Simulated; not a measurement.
# Si: scans of the energy surface

This session takes Si and sets out to freeze in mode 7 at growing amplitude and map the energy of atom 1 (Si) over a plane.

Computed with an electronic-structure code (DFT PBE, scalar-relativistic, plane waves, PAW, unless a step's input says otherwise).

5 further runs of the same task are left out: 1 that didn't finish, 4 set aside as unsound or not needed.

### 1 The structure to begin with

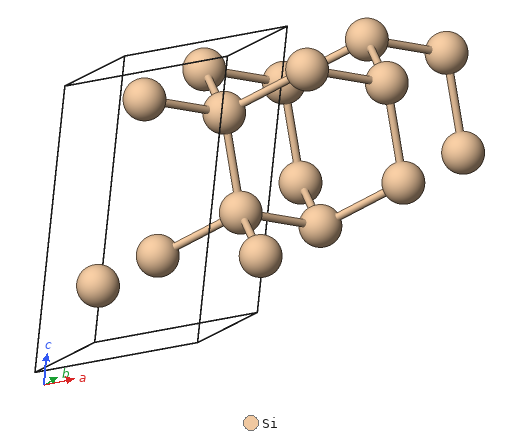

The starting structure, seen slightly off an axis (silicon light orange). 2×2×1 cells are drawn.

Coordinates:

```cif
data_structure
_symmetry_space_group_name_H-M 'Fd-3m:1'
_symmetry_Int_Tables_number 227
_cell_length_a 5.4698
_cell_length_b 5.4698
_cell_length_c 5.4698
_cell_angle_alpha 90.000
_cell_angle_beta 90.000
_cell_angle_gamma 90.000
_cell_volume 163.65
loop_
_atom_site_label
_atom_site_type_symbol
_atom_site_symmetry_multiplicity
_atom_site_Wyckoff_symbol
_atom_site_fract_x
_atom_site_fract_y
_atom_site_fract_z
_atom_site_occupancy
Si1 Si 8 b 0.00000 0.00000 0.50000 1
```

It is built from the cell relaxed beforehand with the same method (20.46 Å³/atom).

### 2 The reference cell

The cell is repeated 2 times, 4 atoms in all. The reference gives a free energy of -2543.2406 eV, pressure 0.02 GPa, largest force 0.000 eV/Å and gap on the mesh 0.63 eV. It was computed beforehand with the settings of the runs below.

### 3 The scan: a frozen normal mode

Mode 7 of the phonon run on this cell, counted from the lowest, is frozen in: each atom moves by x times its row below, so x is the largest displacement.

```
atom      ux      uy      uz
 Si1   0.577   0.577  -0.577
 Si2  -0.577  -0.577   0.577
 Si3   0.577   0.577  -0.577
 Si4  -0.577  -0.577   0.577
```

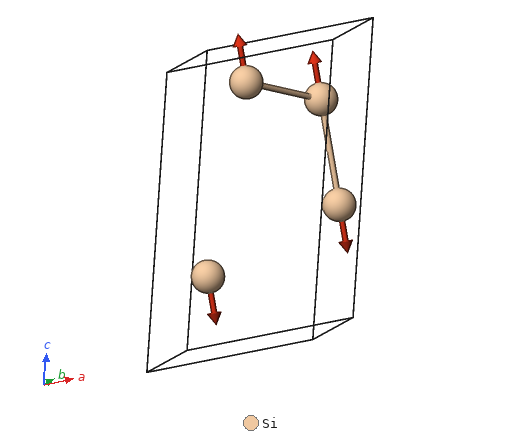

The mode's pattern as arrows, enlarged. Each atom of the cell is drawn once.

### 4 x = -0.200 Å

File input.yaml:

```yaml
crystal:
  lattice:
    - [0.0, -2.7348811941, -2.7348811941]
    - [-2.7348811941, 0.0, -2.7348811941]
    - [2.7348811941, 2.7348811941, -5.4697623882]
  atoms:
    - { symbol: Si, position: [0.7605553347, 0.7605553347, 0.7183340759] }
    - { symbol: Si, position: [0.2394446653, 0.2394446653, 0.2816659241] }
    - { symbol: Si, position: [0.3855553347, 0.3855553347, 0.8433340759] }
    - { symbol: Si, position: [0.8644446653, 0.8644446653, 0.4066659241] }
basis:
  ecutwfc: 420
kpoints:
  mp_grid: { grid: [12, 12, 8] }
hamiltonian:
  xc: pbe
scf:
  occupations: { method: gaussian, width: 0.05 }
output:
  forces: true
  stress: true
  eigenvalues: true
```

On the command line:

```
dft run input.yaml --threads 2 --pin off --max-ram 5120MiB --backend cpu --events-out ev --progress --plain --runs-dir out
```

The log of the run, shortened:

```text
Warning: crystal.symmetry: narrowed to the stabiliser of the k-point mesh — unitary ops 12 → 4; excluded 8 operations that carry a point of the 12×12×8 mesh (shift [0, 0, 0]) off the mesh (the run samples exactly the mesh kpoints.mp_grid names, as under crystal.symmetry.detect: false, and [...]
Warning: RAYON_NUM_THREADS=2 ignored (pool sized by the plan → 2); use --threads N
[...]
Pseudopotentials: kind: paw
Pseudopotential: Si, paw, valence charge 4, recommended cutoff 420 eV (normal), Si.paw
Functional definition: PBE
[...]
Crystal: 4 atoms, lattice volume = 81.823 Å³
Basis set: ecut = 420 eV, 1617 PW (Γ), exchange–correlation on 54×54×90 points (8 copies of the dense FFT grid, shifted against one another)
Bands: 12, of which v1, the nominal top of the filled ones, is band 8 counted from 1 (7 counted from 0)
Symmetry: 4 space group operations
k-points: 320 of 1152
[...]
SCF converged after 6 iterations
Free energy (F): -2541.681240 eV
[...]
E sigma→0 (E₀):  -2541.681236 eV
Entropy (-TS):   -0.000008 eV (-0.002 meV/atom)
Fermi energy:    6.014777 eV
[...]
--- Forces (eV/Å), atoms counted from 1 ---
  atom   1  Si     4.25395594     4.25395594    -4.25398559
  atom   2  Si    -0.98578161    -0.98578161     0.98578927
  atom   3  Si     0.98578161     0.98578161    -0.98578927
  atom   4  Si    -4.25395594    -4.25395594     4.25398559
[...]
--- Stress (GPa, compression-positive) ---
        7.317999       6.939902      -6.939927
        6.939902       7.317999      -6.939927
       -6.939927      -6.939927       7.318275
  P = ⅓ Tr σ = 7.3181 GPa (73.181 kbar)
--- Band table (eV; the first three rows and the last of 320) ---
  k-point 0: bands = ["-6.2374", "-3.5155", "-0.8310", "4.4478", "4.4478", "5.6973", "5.9351", "5.9351", "7.6570", "8.4579", "8.4988", "8.4988"]
[...]
```

It took 10 s on 2 threads of Intel Xeon at 2.70GHz, shared host; peak memory 0.57 GiB.

### 5 Changed: mp_grid.grid [18, 18, 12], dispersion d3bjatm

input.yaml, as its differences from that of step 4:

```diff
@@ -13,5 +13,6 @@
 kpoints:
-  mp_grid: { grid: [12, 12, 8] }
+  mp_grid: { grid: [18, 18, 12] }
 hamiltonian:
   xc: pbe
+  dispersion: d3bjatm
 scf:
@@ -20,3 +21,3 @@
   forces: true
+  eigenvalues: true
   stress: true
-  eigenvalues: true
```

On the command line:

```
dft run input.yaml --threads 2 --pin off --max-ram 5120MiB --backend cpu --events-out ev --progress --plain --runs-dir out
```

The log of the run, shortened:

```text
Warning: crystal.symmetry: narrowed to the stabiliser of the k-point mesh — unitary ops 12 → 4; excluded 8 operations that carry a point of the 18×18×12 mesh (shift [0, 0, 0]) off the mesh (the run samples exactly the mesh kpoints.mp_grid names, as under crystal.symmetry.detect: false, [...]
Warning: RAYON_NUM_THREADS=2 ignored (pool sized by the plan → 2); use --threads N
[...]
[... 3 set-up lines as earlier in the session ...]
[...]
Crystal: 4 atoms, lattice volume = 81.823 Å³
Basis set: ecut = 420 eV, 1617 PW (Γ), exchange–correlation on 54×54×90 points (8 copies of the dense FFT grid, shifted against one another)
[...]
WARN: dispersion: an atom stands within reach of a switch of its C6 between two reference coordination numbers of its element: through that C6 alone, e_disp changes by 0.025 eV or more while the distances to its neighbours run over a stretch of 0.05 Å that contains this geometry (sites [...]
Free energy (F): -2542.923225 eV
[...]
E sigma→0 (E₀):  -2542.923223 eV
Entropy (-TS):   -0.000003 eV (-0.001 meV/atom)
Fermi energy:    6.016853 eV
[...]
--- Forces (eV/Å), atoms counted from 1 ---
  atom   1  Si     4.22617250     4.22617250    -4.22617495
  atom   2  Si    -0.75366809    -0.75366809     0.75366809
  atom   3  Si     0.75366809     0.75366809    -0.75366809
  atom   4  Si    -4.22617250    -4.22617250     4.22617495
[...]
--- Stress (GPa, compression-positive) ---
        7.194212       7.714559      -7.714547
        7.714559       7.194212      -7.714547
       -7.714547      -7.714547       7.194227
  P = ⅓ Tr σ = 7.1942 GPa (71.942 kbar)
--- Band table (eV; the first three rows and the last of 1037) ---
  k-point 0: bands = ["-6.2374", "-3.5156", "-0.8310", "4.4477", "4.4477", "5.6973", "5.9351", "5.9351", "7.6569", "8.4578", "8.4987", "8.4988"]
[...]
```

It took 40 s on 2 threads of Intel Xeon at 2.70GHz, shared host; peak memory 1.1 GiB.

```tsv
run	ending	energy change	pressure (GPa)	gap (eV)	force (eV/Å)	cycles	time
step 4	converged	0	7.3	0.16	7.37	6	10 s
variant	converged	-310.5 meV/atom (offset of the dispersion model)	7.2	0.16	7.32	6	40 s
```

Changing the k-point mesh and dispersion term moves the energy by -310.5 meV/atom, and the largest force goes from 7.37 to 7.32 eV/Å. Cost: 40 s against 10 s.

### 6 At x = 0.150 Å

File input.yaml:

```yaml
crystal:
  lattice:
    - [0.0, -2.7348811941, -2.7348811941]
    - [-2.7348811941, 0.0, -2.7348811941]
    - [2.7348811941, 2.7348811941, -5.4697623882]
  atoms:
    - { symbol: Si, position: [0.742083499, 0.742083499, 0.7737494431] }
    - { symbol: Si, position: [0.257916501, 0.257916501, 0.2262505569] }
    - { symbol: Si, position: [0.367083499, 0.367083499, 0.8987494431] }
    - { symbol: Si, position: [0.882916501, 0.882916501, 0.3512505569] }
basis:
  ecutwfc: 420
kpoints:
  mp_grid: { grid: [12, 12, 8] }
hamiltonian:
  xc: pbe
scf:
  occupations: { method: gaussian, width: 0.05 }
output:
  forces: true
  stress: true
  eigenvalues: true
```

On the command line:

```
dft run input.yaml --threads 2 --pin off --max-ram 5120MiB --backend cpu --events-out ev --progress --plain --runs-dir out
```

The log of the run, shortened:

```text
[...]
SCF converged after 6 iterations
Free energy (F): -2542.424869 eV
[...]
E sigma→0 (E₀):  -2542.424869 eV
Fermi energy:    6.141343 eV
[...]
--- Forces (eV/Å), atoms counted from 1 ---
  atom   1  Si    -0.85780691    -0.85780691     0.85780990
  atom   2  Si     2.57818717     2.57818717    -2.57818919
  atom   3  Si    -2.57818717    -2.57818717     2.57818919
  atom   4  Si     0.85780691     0.85780691    -0.85780990
[...]
--- Stress (GPa, compression-positive) ---
        3.969973       3.749513      -3.749525
        3.749513       3.969973      -3.749525
       -3.749525      -3.749525       3.970057
  P = ⅓ Tr σ = 3.9700 GPa (39.700 kbar)
--- Band table (eV; the first three rows and the last of 320) ---
  k-point 0: bands = ["-6.0560", "-3.5232", "-0.8475", "4.6139", "4.6139", "5.8162", "5.9668", "5.9668", "7.5825", "8.5006", "8.5227", "8.5227"]
[...]
```

Wall time 9.2 s (2 threads of Intel Xeon at 2.70GHz, shared host); peak memory 0.57 GiB.

### 7 At x = -0.100 Å

File input.yaml:

```yaml
crystal:
  lattice:
    - [0.0, -2.7348811941, -2.7348811941]
    - [-2.7348811941, 0.0, -2.7348811941]
    - [2.7348811941, 2.7348811941, -5.4697623882]
  atoms:
    - { symbol: Si, position: [0.7552776674, 0.7552776674, 0.7341670379] }
    - { symbol: Si, position: [0.2447223326, 0.2447223326, 0.2658329621] }
    - { symbol: Si, position: [0.3802776674, 0.3802776674, 0.8591670379] }
    - { symbol: Si, position: [0.8697223326, 0.8697223326, 0.3908329621] }
basis:
  ecutwfc: 420
kpoints:
  mp_grid: { grid: [12, 12, 8] }
hamiltonian:
  xc: pbe
scf:
  occupations: { method: gaussian, width: 0.05 }
output:
  forces: true
  stress: true
  eigenvalues: true
```

On the command line:

```
dft run input.yaml --threads 2 --pin off --max-ram 5120MiB --backend cpu --events-out ev --progress --plain --runs-dir out
```

The log of the run, shortened:

```text
[...]
SCF converged after 6 iterations
Free energy (F): -2542.896714 eV
[...]
E sigma→0 (E₀):  -2542.896714 eV
Fermi energy:    6.246195 eV
[...]
--- Forces (eV/Å), atoms counted from 1 ---
  atom   1  Si     1.39924864     1.39924864    -1.39924214
  atom   2  Si    -0.67068331    -0.67068331     0.67068835
  atom   3  Si     0.67068331     0.67068331    -0.67068835
  atom   4  Si    -1.39924864    -1.39924864     1.39924214
[...]
--- Stress (GPa, compression-positive) ---
        1.727675       1.617595      -1.617586
        1.617595       1.727675      -1.617586
       -1.617586      -1.617586       1.727716
  P = ⅓ Tr σ = 1.7277 GPa (17.277 kbar)
--- Band table (eV; the first three rows and the last of 320) ---
  k-point 0: bands = ["-5.9208", "-3.5284", "-0.8569", "4.7319", "4.7319", "5.9153", "5.9885", "5.9885", "7.5213", "8.5319", "8.5414", "8.5414"]
[...]
```

Run time: 14 s. Hardware: 2 threads of Intel Xeon at 2.70GHz, shared host; peak memory 0.57 GiB.

### 8 At x = 0.050 Å

File input.yaml:

```yaml
crystal:
  lattice:
    - [0.0, -2.7348811941, -2.7348811941]
    - [-2.7348811941, 0.0, -2.7348811941]
    - [2.7348811941, 2.7348811941, -5.4697623882]
  atoms:
    - { symbol: Si, position: [0.7473611663, 0.7473611663, 0.757916481] }
    - { symbol: Si, position: [0.2526388337, 0.2526388337, 0.242083519] }
    - { symbol: Si, position: [0.3723611663, 0.3723611663, 0.882916481] }
    - { symbol: Si, position: [0.8776388337, 0.8776388337, 0.367083519] }
basis:
  ecutwfc: 420
kpoints:
  mp_grid: { grid: [12, 12, 8] }
hamiltonian:
  xc: pbe
scf:
  occupations: { method: gaussian, width: 0.05 }
output:
  forces: true
  stress: true
  eigenvalues: true
```

On the command line:

```
dft run input.yaml --threads 2 --pin off --max-ram 5120MiB --backend cpu --events-out ev --progress --plain --runs-dir out
```

The log of the run, shortened:

```text
Warning: crystal.symmetry: narrowed to the stabiliser of the k-point mesh — unitary ops 12 → 4; excluded 8 operations that carry a point of the 12×12×8 mesh (shift [0, 0, 0]) off the mesh (the run samples exactly the mesh kpoints.mp_grid names, as under crystal.symmetry.detect: false, and [...]
Warning: RAYON_NUM_THREADS=2 ignored (pool sized by the plan → 2); use --threads N
[...]
[... 3 set-up lines as earlier in the session ...]
[...]
Crystal: 4 atoms, lattice volume = 81.823 Å³
[...]
--- Forces (eV/Å), atoms counted from 1 ---
  atom   1  Si    -0.39731236    -0.39731236     0.39732005
  atom   2  Si     0.57430871     0.57430871    -0.57429910
  atom   3  Si    -0.57430871    -0.57430871     0.57429910
  atom   4  Si     0.39731236     0.39731236    -0.39732005
[...]
--- Stress (GPa, compression-positive) ---
        0.441817       0.396808      -0.396802
        0.396808       0.441817      -0.396802
       -0.396802      -0.396802       0.441845
  P = ⅓ Tr σ = 0.4418 GPa (4.418 kbar)
--- Band table (eV; the first three rows and the last of 320) ---
  k-point 0: bands = ["-5.8375", "-3.5314", "-0.8617", "4.8024", "4.8024", "5.9818", "6.0012", "6.0012", "7.4800", "8.5510", "8.5533", "8.5533"]
[...]
```

It took 13 s on 2 threads of Intel Xeon at 2.70GHz, shared host; peak memory 0.57 GiB.

### 9 x = 0.175 Å

File input.yaml:

```yaml
crystal:
  lattice:
    - [0.0, -2.7348811941, -2.7348811941]
    - [-2.7348811941, 0.0, -2.7348811941]
    - [2.7348811941, 2.7348811941, -5.4697623882]
  atoms:
    - { symbol: Si, position: [0.7407640821, 0.7407640821, 0.7777076836] }
    - { symbol: Si, position: [0.2592359179, 0.2592359179, 0.2222923164] }
    - { symbol: Si, position: [0.3657640821, 0.3657640821, 0.9027076836] }
    - { symbol: Si, position: [0.8842359179, 0.8842359179, 0.3472923164] }
basis:
  ecutwfc: 420
kpoints:
  mp_grid: { grid: [12, 12, 8] }
hamiltonian:
  xc: pbe
scf:
  occupations: { method: gaussian, width: 0.05 }
output:
  forces: true
  stress: true
  eigenvalues: true
```

On the command line:

```
dft run input.yaml --threads 2 --pin off --max-ram 5120MiB --backend cpu --events-out ev --progress --plain --runs-dir out
```

The log of the run, shortened:

```text
[...]
SCF converged after 6 iterations
Free energy (F): -2542.092010 eV
[...]
E sigma→0 (E₀):  -2542.092010 eV
Entropy (-TS):   -0.000000 eV (-0.000 meV/atom)
Fermi energy:    6.079392 eV
[...]
--- Forces (eV/Å), atoms counted from 1 ---
  atom   1  Si    -0.92780969    -0.92780969     0.92781359
  atom   2  Si     3.34318533     3.34318533    -3.34319770
  atom   3  Si    -3.34318533    -3.34318533     3.34319770
  atom   4  Si     0.92780969     0.92780969    -0.92781359
[...]
--- Stress (GPa, compression-positive) ---
        5.494119       5.200822      -5.200844
        5.200822       5.494119      -5.200844
       -5.200844      -5.200844       5.494265
  P = ⅓ Tr σ = 5.4942 GPa (54.942 kbar)
--- Band table (eV; the first three rows and the last of 320) ---
  k-point 0: bands = ["-6.1413", "-3.5197", "-0.8404", "4.5370", "4.5370", "5.7584", "5.9523", "5.9523", "7.6185", "8.4805", "8.5113", "8.5113"]
[...]
```

Run time: 10 s. Hardware: 2 threads of Intel Xeon at 2.70GHz, shared host; peak memory 0.57 GiB.

### 10 Point x = 0.125 Å

File input.yaml:

```yaml
crystal:
  lattice:
    - [0.0, -2.7348811941, -2.7348811941]
    - [-2.7348811941, 0.0, -2.7348811941]
    - [2.7348811941, 2.7348811941, -5.4697623882]
  atoms:
    - { symbol: Si, position: [0.7434029158, 0.7434029158, 0.7697912026] }
    - { symbol: Si, position: [0.2565970842, 0.2565970842, 0.2302087974] }
    - { symbol: Si, position: [0.3684029158, 0.3684029158, 0.8947912026] }
    - { symbol: Si, position: [0.8815970842, 0.8815970842, 0.3552087974] }
basis:
  ecutwfc: 420
kpoints:
  mp_grid: { grid: [12, 12, 8] }
hamiltonian:
  xc: pbe
scf:
  occupations: { method: gaussian, width: 0.05 }
output:
  forces: true
  stress: true
  eigenvalues: true
```

On the command line:

```
dft run input.yaml --threads 2 --pin off --max-ram 5120MiB --backend cpu --events-out ev --progress --plain --runs-dir out
```

The log of the run, shortened:

```text
[...]
SCF converged after 6 iterations
Free energy (F): -2542.690293 eV
[...]
E sigma→0 (E₀):  -2542.690293 eV
Fermi energy:    6.199880 eV
[...]
--- Forces (eV/Å), atoms counted from 1 ---
  atom   1  Si    -0.77312598    -0.77312598     0.77312974
  atom   2  Si     1.93660091     1.93660091    -1.93659678
  atom   3  Si    -1.93660091    -1.93660091     1.93659678
  atom   4  Si     0.77312598     0.77312598    -0.77312974
[...]
--- Stress (GPa, compression-positive) ---
        2.721337       2.561841      -2.561849
        2.561841       2.721337      -2.561849
       -2.561849      -2.561849       2.721392
  P = ⅓ Tr σ = 2.7214 GPa (27.214 kbar)
--- Band table (eV; the first three rows and the last of 320) ---
  k-point 0: bands = ["-5.9822", "-3.5261", "-0.8529", "4.6789", "4.6789", "5.8690", "5.9788", "5.9788", "7.5499", "8.5177", "8.5328", "8.5328"]
[...]
```

It took 13 s on 2 threads of Intel Xeon at 2.70GHz, shared host; peak memory 0.57 GiB.

(Part 1 of 3 ends here.)
